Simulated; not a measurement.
# CHBSi (triplet): correlated methods under varied settings at a displaced geometry (v1)

Aim: run CHBSi (triplet) at one geometry under a spread of methods and options, and see what each costs and gives.

Program: an electronic-structure code, Gaussian basis. Level of theory: the settings change from run to run. These are calculated values, not measurements.

20 further runs of the same task are left out: 9 that didn't finish, 11 set aside as unsound or not needed.

### Step 1. What is computed

The geometry is a PBE0/def2-TZVP stationary point (not a proven minimum) with its atoms shifted at random (size 0.040 Å).

4 atoms, charge 0, spin multiplicity 3.

Atoms are counted from 1 here; the program's logs count them from 0.

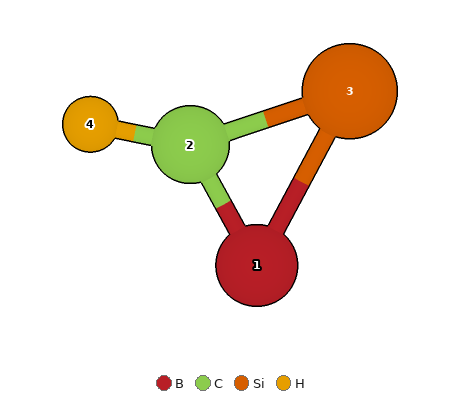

The geometry (boron red, carbon green, silicon orange, hydrogen amber); atoms are numbered from 1 in the order of the file.

### Step 2. CCSD(T) on UHF/cc-pVDZ

in.yaml reads:

```yaml
crystal:
  periodic: [false, false, false]
  atoms:
    - {symbol: B, position_ang: [-0.024224, -0.925076, 0.999742]}
    - {symbol: C, position_ang: [-0.025057, 0.525848, 0.889406]}
    - {symbol: Si, position_ang: [0.022907, 0.085416, -0.824622]}
    - {symbol: H, position_ang: [-0.079870, 1.276121, 1.656167]}
basis:
  gaussian: {orbitals: cc-pVDZ, point_charges: [{charge: -1.00, position_ang: [2.649, -0.079, -0.513]}]}
magnetization: {spin_polarized: true, initial_magnetization: 2}
correlation: {method: ccsd_t, electrons: outside_noble_gas}
accuracy: high
output: {forces: true}
```

The run is started by

```
$ dft run in.yaml --threads 1 --pin off --events-out ev --progress --plain --max-ram 2393MiB
```

Log (excerpt; [...] marks lines left out):

```text
Functional definition: HF
  name "HF"
  cite "Fock, Z. Phys. 61, 126 (1930) doi:10.1007/BF01340294"
  parent pbe
[...]
1125 factors; integrals over basis functions are off by at most 3.4e-9 eV
[...]
mean field -9577.05847618 eV, -351.9504074362 hartree, gradient 7.2e-8 eV, S^2 2.082732; 2 other end points of the search recorded, 0 dependent functions left out
determinant -9577.05847618 eV, -351.9504074362 hartree, with singles and doubles -9584.76211422 eV, -352.2335109123 hartree
determinant -9575.73919490 eV, -351.9019247434 hartree, with singles and doubles -9583.06678007 eV, -352.1712085315 hartree
determinant -9574.07245868 eV, -351.8406733173 hartree, with singles and doubles -9581.58310628 eV, -352.1166845254 hartree
7 core orbitals not correlated: weight in the atoms' cores, before any rotation towards them, 1.000 or more for the frozen orbitals, at most 0.000 for the correlated occupied ones
reference -9577.05847618 eV, -351.9504074362 hartree; 7, 5 occupied and 37, 39 virtual orbitals, 1125 factors
second order -6.87536272 eV of doubles, -0.00000000 eV of singles
cycle   1  -7.70338872 eV  change    2.5e-4 eV  update   3.8e-3
[...]
cycle  26  -7.70749189 eV  change   7.4e-11 eV  update  9.8e-10
perturbative correction -0.40584293 eV, -0.0149144527 hartree
[...]
Total energy: -9585.17181101 eV, -352.2485669916 hartree
Atom 0 at    -0.024224    -0.925076     0.999742 Å, force    -0.053552    -0.919269     0.071190 eV/Å
Atom 1 at    -0.025057     0.525848     0.889406 Å, force    -0.494693     0.390463    -0.016177 eV/Å
Atom 2 at     0.022907     0.085416    -0.824622 Å, force     1.583794    -0.247836    -0.336079 eV/Å
Atom 3 at    -0.079870     1.276121     1.656167 Å, force     0.164716     0.672230     0.603380 eV/Å
Dipole moment:     0.488688     0.224810    -0.294856 e Å
```

It took 15 s on 1 thread of Arm Neoverse V2, shared host; peak memory 0.32 GiB.

From the report: ⟨S²⟩ of the determinant 2.083 (pure triplet: 2.00); correlation -8.1133 eV; T1 0.039; largest double amplitude 0.05.

### Step 3. MP2 on ROHF/cc-pVDZ

in.yaml reads:

```yaml
crystal:
  periodic: [false, false, false]
  atoms:
    - {symbol: B, position_ang: [-0.024224, -0.925076, 0.999742]}
    - {symbol: C, position_ang: [-0.025057, 0.525848, 0.889406]}
    - {symbol: Si, position_ang: [0.022907, 0.085416, -0.824622]}
    - {symbol: H, position_ang: [-0.079870, 1.276121, 1.656167]}
basis:
  gaussian: {orbitals: cc-pVDZ}
magnetization: {spin_polarized: false, initial_magnetization: 2}
correlation: {method: mp2, electrons: outside_noble_gas}
accuracy: high
output: {forces: true}
```

Same command.

Log (excerpt; [...] marks lines left out):

```text
Functional definition: HF
  name "HF"
  cite "Fock, Z. Phys. 61, 126 (1930) doi:10.1007/BF01340294"
  parent pbe
[...]
1125 factors; integrals over basis functions are off by at most 3.4e-9 eV
[...]
mean field -9575.98931868 eV, -351.9111166229 hartree, gradient 1.9e-8 eV, S^2 2.000000; 4 other end points of the search recorded, 0 dependent functions left out
[...]
7 core orbitals not correlated: weight in the atoms' cores, before any rotation towards them, 1.000 or more for the frozen orbitals, at most 0.000 for the correlated occupied ones
reference -9575.98931868 eV, -351.9111166229 hartree; 7, 5 occupied and 37, 39 virtual orbitals, 1125 factors
second order -7.08984857 eV of doubles, -0.08154448 eV of singles
[...]
Total energy: -9583.16071173 eV, -352.1746604566 hartree
Atom 0 at    -0.024224    -0.925076     0.999742 Å, force     0.016158    -0.997895     0.072286 eV/Å
Atom 1 at    -0.025057     0.525848     0.889406 Å, force    -0.042704     0.477952    -0.301076 eV/Å
Atom 2 at     0.022907     0.085416    -0.824622 Å, force     0.028785    -0.082412    -0.357974 eV/Å
Atom 3 at    -0.079870     1.276121     1.656167 Å, force    -0.002239     0.602355     0.586764 eV/Å
Dipole moment:    -0.006779     0.182268    -0.041468 e Å
```

Run time: 2.4 s. Hardware: 1 thread of Arm Neoverse V2, shared host.

### Step 4. BCCD/cc-pVDZ

in.yaml: that of step 3 with these lines changed.

```diff
@@ -9,5 +9,5 @@
   gaussian: {orbitals: cc-pVDZ}
-magnetization: {spin_polarized: false, initial_magnetization: 2}
-correlation: {method: mp2, electrons: outside_noble_gas}
-accuracy: high
-output: {forces: true}
+magnetization: {spin_polarized: true, initial_magnetization: 2}
+hamiltonian: {xc: {name: PBE0}}
+correlation: {method: bccd, electrons: outside_noble_gas, diis_vectors: 1}
+scf: {lower_state_search: off}
```

Launched as before.

Log (excerpt; [...] marks lines left out):

```text
Functional definition: PBE0
  name "PBE0"
  cite "Adamo & Barone, J. Chem. Phys. 110, 6158 (1999) doi:10.1063/1.478522"
  cite "Perdew, Burke & Ernzerhof, Phys. Rev. Lett. 77, 3865 (1996) doi:10.1103/PhysRevLett.77.3865"
  parent pbe
[...]
494 factors; integrals over basis functions are off by at most 8.9e-4 eV
[...]
mean field -9596.73142120 eV, -352.6733748310 hartree, gradient 5.5e-6 eV, S^2 2.013693; 0 other end points of the search recorded, 0 dependent functions left out
7 core orbitals not correlated: weight in the atoms' cores, before any rotation towards them, 1.000 or more for the frozen orbitals, at most 0.000 for the correlated occupied ones
reference -9575.78572973 eV, -351.9036348667 hartree; 7, 5 occupied and 37, 39 virtual orbitals, 494 factors
second order -7.49118564 eV of doubles, -0.20476474 eV of singles
cycle   1  -7.70904475 eV  change   -1.6e-2 eV  update   9.0e-2
[...]
cycle  27  -8.04177239 eV  change   -3.7e-7 eV  update   1.3e-5
Total energy: -9583.82750211 eV, -352.1991645510 hartree
Checks for a lower state left out: stability, starts, cluster_reference, orbital_swaps, neighbouring_geometries, increment
```

It took 2.7 s on 1 thread of Arm Neoverse V2, shared host.

From the report: ⟨S²⟩ of the determinant 2.014 (pure triplet: 2.00); correlation -8.0418 eV; largest double amplitude 0.07.

### Step 5. CCSDT(Q) on ROHF/6-31G

in.yaml reads:

```yaml
crystal:
  periodic: [false, false, false]
  atoms:
    - {symbol: B, position_ang: [-0.024224, -0.925076, 0.999742]}
    - {symbol: C, position_ang: [-0.025057, 0.525848, 0.889406]}
    - {symbol: Si, position_ang: [0.022907, 0.085416, -0.824622]}
    - {symbol: H, position_ang: [-0.079870, 1.276121, 1.656167]}
basis:
  gaussian: {orbitals: 6-31G}
magnetization: {spin_polarized: false, initial_magnetization: 2}
hamiltonian: {pseudopotentials: {relativity: none}}
correlation: {method: ccsdt_q, electrons: outside_noble_gas}
scf: {lower_state_search: light}
```

Launched as before.

Log (excerpt; [...] marks lines left out):

```text
Functional definition: HF
  name "HF"
  cite "Fock, Z. Phys. 61, 126 (1930) doi:10.1007/BF01340294"
  parent pbe
[...]
736 factors; integrals over basis functions are off by at most 1.3e-7 eV
[...]
mean field -9573.92279503 eV, -351.8351732795 hartree, gradient 4.7e-6 eV, S^2 2.000000; 5 other end points of the search recorded, 0 dependent functions left out
[...]
determinant -9573.92279503 eV, -351.8351732795 hartree, with singles and doubles -9579.27983181 eV, -352.0320407499 hartree
determinant -9572.16930932 eV, -351.7707338679 hartree, with singles and doubles -9576.93687757 eV, -351.9459387699 hartree
determinant -9571.30910321 eV, -351.7391218765 hartree, with singles and doubles -9576.81346101 eV, -351.9414032949 hartree
7 core orbitals not correlated: weight in the atoms' cores, before any rotation towards them, 1.000 or more for the frozen orbitals, at most 0.000 for the correlated occupied ones
reference -9573.92279503 eV, -351.8351732795 hartree; 7, 5 occupied and 19, 21 virtual orbitals, 736 factors
second order -4.68290855 eV of doubles, -0.07782196 eV of singles
cycle   1  -4.98765263 eV  change   -2.2e-1 eV  update   1.1e-1
[...]
cycle  18  -5.66131245 eV  change    1.4e-6 eV  update   1.4e-6
perturbative correction -0.01935258 eV, -0.0007111943 hartree
Total energy: -9579.60346007 eV, -352.0439338691 hartree
```

Wall time 8.5 s (1 thread of Arm Neoverse V2, shared host).

From the report: correlation -5.6807 eV; T1 0.042; largest double amplitude 0.09.

### Step 6. MP2 on ROHF/def2-SVP

in.yaml: that of step 5 with these lines changed.

```diff
@@ -8,6 +8,6 @@
 basis:
-  gaussian: {orbitals: 6-31G}
+  gaussian: {orbitals: def2-SVP}
 magnetization: {spin_polarized: false, initial_magnetization: 2}
-hamiltonian: {pseudopotentials: {relativity: none}}
-correlation: {method: ccsdt_q, electrons: outside_noble_gas}
-scf: {lower_state_search: light}
+correlation: {method: mp2, electrons: valence}
+accuracy: high
+output: {forces: true}
```

Launched as before.

Log (excerpt; [...] marks lines left out):

```text
Functional definition: HF
  name "HF"
  cite "Fock, Z. Phys. 61, 126 (1930) doi:10.1007/BF01340294"
  parent pbe
[...]
1086 factors; integrals over basis functions are off by at most 3.7e-9 eV
[...]
mean field -9571.98558715 eV, -351.7639822028 hartree, gradient 1.9e-8 eV, S^2 2.000000; 4 other end points of the search recorded, 0 dependent functions left out
[...]
7 core orbitals not correlated: weight in the atoms' cores, before any rotation towards them, 1.000 or more for the frozen orbitals, at most 0.000 for the correlated occupied ones
reference -9571.98558715 eV, -351.7639822028 hartree; 7, 5 occupied and 37, 39 virtual orbitals, 1086 factors
second order -7.07826851 eV of doubles, -0.08122262 eV of singles
[...]
Total energy: -9579.14507828 eV, -352.0270886491 hartree
Atom 0 at    -0.024224    -0.925076     0.999742 Å, force     0.021888    -0.563448    -0.164256 eV/Å
Atom 1 at    -0.025057     0.525848     0.889406 Å, force    -0.035889     0.077684    -0.572231 eV/Å
Atom 2 at     0.022907     0.085416    -0.824622 Å, force     0.012326    -0.085947     0.224551 eV/Å
Atom 3 at    -0.079870     1.276121     1.656167 Å, force     0.001676     0.571711     0.511935 eV/Å
Dipole moment:    -0.006845     0.182801    -0.051757 e Å
```

Wall time 2 s (1 thread of Arm Neoverse V2, shared host).

### Step 7. MP2 on UHF/6-31G

in.yaml: that of step 6 with these lines changed.

```diff
@@ -8,6 +8,5 @@
 basis:
-  gaussian: {orbitals: def2-SVP}
-magnetization: {spin_polarized: false, initial_magnetization: 2}
+  gaussian: {orbitals: 6-31G}
+magnetization: {spin_polarized: true, initial_magnetization: 2}
 correlation: {method: mp2, electrons: valence}
-accuracy: high
-output: {forces: true}
+scf: {lower_state_search: full}
```

Launched as before.

Log (excerpt; [...] marks lines left out):

```text
Functional definition: HF
  name "HF"
  cite "Fock, Z. Phys. 61, 126 (1930) doi:10.1007/BF01340294"
  parent pbe
[...]
425 factors; integrals over basis functions are off by at most 2.3e-4 eV
[...]
mean field -9574.11684636 eV, -351.8423045343 hartree, gradient 2.4e-6 eV, S^2 2.076523; 5 other end points of the search recorded, 0 dependent functions left out
7 core orbitals not correlated: weight in the atoms' cores, before any rotation towards them, 1.000 or more for the frozen orbitals, at most 0.000 for the correlated occupied ones
reference -9574.11684636 eV, -351.8423045343 hartree; 7, 5 occupied and 19, 21 virtual orbitals, 425 factors
second order -4.51449879 eV of doubles, -0.00000000 eV of singles
Total energy: -9578.63134515 eV, -352.0082093047 hartree
```

Run time: 0.39 s. Hardware: 1 thread of Arm Neoverse V2, shared host.

From the report: ⟨S²⟩ of the determinant 2.077 (pure triplet: 2.00).

### Step 8. CCSD/cc-pVDZ

in.yaml: that of step 7 with these lines changed.

```diff
@@ -8,5 +8,5 @@
 basis:
-  gaussian: {orbitals: 6-31G}
-magnetization: {spin_polarized: true, initial_magnetization: 2}
-correlation: {method: mp2, electrons: valence}
-scf: {lower_state_search: full}
+  gaussian: {orbitals: cc-pVDZ, fitting: {mean_field: def2-universal-jkfit}}
+magnetization: {spin_polarized: false, initial_magnetization: 2}
+hamiltonian: {xc: {name: r2SCAN}}
+correlation: {method: ccsd, electrons: all, diis_vectors: 4}
```

Launched as before.

Log (excerpt; [...] marks lines left out):

```text
Functional definition: r2SCAN
  name "r2SCAN"
  cite "Furness, Kaplan, Ning, Perdew & Sun, J. Phys. Chem. Lett. 11, 8208 (2020) doi:10.1021/acs.jpclett.0c02405"
  cite "Furness, Kaplan, Ning, Perdew & Sun, J. Phys. Chem. Lett. 11, 9248 (2020) doi:10.1021/acs.jpclett.0c03077"
  parent r2scan
[...]
296 factors; integrals over basis functions are off by at most 2.2e-1 eV
[...]
mean field -9600.52099230 eV, -352.8126390000 hartree, gradient 2.7e-6 eV, S^2 2.000000; 0 other end points of the search recorded, 0 dependent functions left out
[...]
reference -9575.57626599 eV, -351.8959372164 hartree; 14, 12 occupied and 37, 39 virtual orbitals, 296 factors
second order -7.92811848 eV of doubles, -0.37538457 eV of singles
cycle   1  -8.19979523 eV  change    1.0e-1 eV  update   9.3e-2
[...]
cycle  12  -8.56834522 eV  change   -2.0e-5 eV  update   3.0e-5
Total energy: -9584.14461121 eV, -352.2108180954 hartree
```

Wall time 6 s (1 thread of Arm Neoverse V2, shared host).

From the report: correlation -8.5683 eV; T1 0.014; largest double amplitude 0.06. The orbitals are Kohn-Sham ones, so correlation energy and T1 don't compare with those on Hartree-Fock orbitals.

### Step 9. MP2 on UHF/6-31G*

in.yaml reads:

```yaml
crystal:
  periodic: [false, false, false]
  atoms:
    - {symbol: B, position_ang: [-0.024224, -0.925076, 0.999742]}
    - {symbol: C, position_ang: [-0.025057, 0.525848, 0.889406]}
    - {symbol: Si, position_ang: [0.022907, 0.085416, -0.824622]}
    - {symbol: H, position_ang: [-0.079870, 1.276121, 1.656167]}
basis:
  gaussian: {orbitals: "6-31G*"}
magnetization: {spin_polarized: true, initial_magnetization: 2}
hamiltonian: {pseudopotentials: {relativity: scalar}}
correlation: {method: mp2, electrons: outside_noble_gas}
output: {forces: true}
```

Same command.

Log (excerpt; [...] marks lines left out):

```text
Functional definition: HF
  name "HF"
  cite "Fock, Z. Phys. 61, 126 (1930) doi:10.1007/BF01340294"
  parent pbe
[...]
482 factors; integrals over basis functions are off by at most 1.2e-3 eV
[...]
mean field -9590.91700205 eV, -352.4596988683 hartree, gradient 2.3e-6 eV, S^2 2.064653; 0 other end points of the search recorded, 0 dependent functions left out
7 core orbitals not correlated: weight in the atoms' cores, before any rotation towards them, 1.000 or more for the frozen orbitals, at most 0.000 for the correlated occupied ones
reference -9590.91700205 eV, -352.4596988683 hartree; 7, 5 occupied and 37, 39 virtual orbitals, 482 factors
second order -6.76355080 eV of doubles, -0.00000000 eV of singles
[...]
Total energy: -9597.68055285 eV, -352.7082547756 hartree
Relativity: scalar
Atom 0 at    -0.024224    -0.925076     0.999742 Å, force     0.020598    -0.411351    -0.158079 eV/Å
Atom 1 at    -0.025057     0.525848     0.889406 Å, force    -0.038724     0.056981    -0.725781 eV/Å
Atom 2 at     0.022907     0.085416    -0.824622 Å, force     0.001881     0.012059     0.584598 eV/Å
Atom 3 at    -0.079870     1.276121     1.656167 Å, force     0.016245     0.342311     0.299263 eV/Å
Dipole moment:    -0.009050     0.158184     0.011150 e Å
```

Wall time 0.75 s (1 thread of Arm Neoverse V2, shared host).

From the report: ⟨S²⟩ of the determinant 2.065 (pure triplet: 2.00).

### Step 10. BCCD/cc-pVDZ

in.yaml reads:

```yaml
crystal:
  periodic: [false, false, false]
  atoms:
    - {symbol: B, position_ang: [-0.024224, -0.925076, 0.999742]}
    - {symbol: C, position_ang: [-0.025057, 0.525848, 0.889406]}
    - {symbol: Si, position_ang: [0.022907, 0.085416, -0.824622]}
    - {symbol: H, position_ang: [-0.079870, 1.276121, 1.656167]}
basis:
  gaussian: {orbitals: cc-pVDZ}
magnetization: {spin_polarized: false, initial_magnetization: 2}
hamiltonian: {xc: {name: B3LYP}}
correlation: {method: bccd, electrons: outside_noble_gas}
output: {forces: true}
```

The command is unchanged.

Log (excerpt; [...] marks lines left out):

```text
Functional definition: B3LYP
  name "B3LYP"
  cite "Stephens, Devlin, Chabalowski & Frisch, J. Phys. Chem. 98, 11623 (1994) doi:10.1021/j100096a001"
  cite "Becke, Phys. Rev. A 38, 3098 (1988) doi:10.1103/PhysRevA.38.3098"
  cite "Lee, Yang & Parr, Phys. Rev. B 37, 785 (1988) doi:10.1103/PhysRevB.37.785"
  cite "Vosko, Wilk & Nusair, Can. J. Phys. 58, 1200 (1980) doi:10.1139/p80-159"
[...]
494 factors; integrals over basis functions are off by at most 8.9e-4 eV
[...]
mean field -9602.73468745 eV, -352.8939907963 hartree, gradient 1.9e-6 eV, S^2 2.000000; 0 other end points of the search recorded, 0 dependent functions left out
[...]
7 core orbitals not correlated: weight in the atoms' cores, before any rotation towards them, 1.000 or more for the frozen orbitals, at most 0.000 for the correlated occupied ones
reference -9575.49468963 eV, -351.8929393404 hartree; 7, 5 occupied and 37, 39 virtual orbitals, 494 factors
second order -7.67053266 eV of doubles, -0.35784393 eV of singles
cycle   1  -7.97205396 eV  change    5.2e-2 eV  update   9.4e-2
[...]
cycle  16  -8.31397909 eV  change   -5.2e-8 eV  update   8.2e-7
[...]
Total energy: -9583.80866872 eV, -352.1984724365 hartree
Atom 0 at    -0.024224    -0.925076     0.999742 Å, force     0.014719    -1.029520     0.126479 eV/Å
Atom 1 at    -0.025057     0.525848     0.889406 Å, force    -0.037369     0.417268    -0.410092 eV/Å
Atom 2 at     0.022907     0.085416    -0.824622 Å, force     0.025622    -0.004393    -0.283430 eV/Å
Atom 3 at    -0.079870     1.276121     1.656167 Å, force    -0.002971     0.616644     0.567043 eV/Å
Dipole moment:    -0.005353     0.183057    -0.085229 e Å
```

Run time: 7 s. Hardware: 1 thread of Arm Neoverse V2, shared host.

From the report: correlation -8.3140 eV; largest double amplitude 0.07.

### Step 11. All runs side by side

Where basis and cores are those of an earlier UCCSDT(Q)/cc-pVDZ run (-9584.4102 eV), and the state is the same kind, the miss against it is given.

| level | correlated | functions | energy (eV) | from UCCSDT(Q) (meV) | time |
| --- | --- | --- | --- | --- | --- |
| CCSD(T) on UHF/cc-pVDZ (beside a point charge) | outside noble gas | 51 | -9585.1718 |  | 15 s |
| MP2 on ROHF/cc-pVDZ | outside noble gas | 51 | -9583.1607 | 1249.5 | 2.4 s |
| BCCD/cc-pVDZ (on PBE0 orbitals) | outside noble gas | 51 | -9583.8275 | 582.7 | 2.7 s |
| CCSDT(Q) on ROHF/6-31G | outside noble gas | 33 | -9579.6035 |  | 8.5 s |
| MP2 on ROHF/def2-SVP | valence | 51 | -9579.1451 |  | 2 s |
| MP2 on UHF/6-31G | valence | 33 | -9578.6313 |  | 0.39 s |
| CCSD/cc-pVDZ (on r2SCAN orbitals) | all | 51 | -9584.1446 |  | 6 s |
| MP2 on UHF/6-31G* (relativity set) | outside noble gas | 51 | -9597.6806 |  | 0.75 s |
| BCCD/cc-pVDZ (on B3LYP orbitals) | outside noble gas | 51 | -9583.8087 | 601.5 | 7 s |

### Step 12. Summary of results

| quantity | value |
| --- | --- |
| runs | 9 |
| quickest | MP2 on UHF/6-31G, 0.39 s |
| slowest | CCSD(T) on UHF/cc-pVDZ (beside a point charge), 15 s |

**Reading.** Total energies in different bases, with other cores or another treatment of relativity can't be set against each other. CCSD(T) on UHF/cc-pVDZ (beside a point charge) took 39 times as long as MP2 on UHF/6-31G; the jobs differ in more than the method. Among the correlated runs with a miss given, it spans +583 to +1249 meV. Cores frozen from Kohn-Sham orbitals shift the total energy.
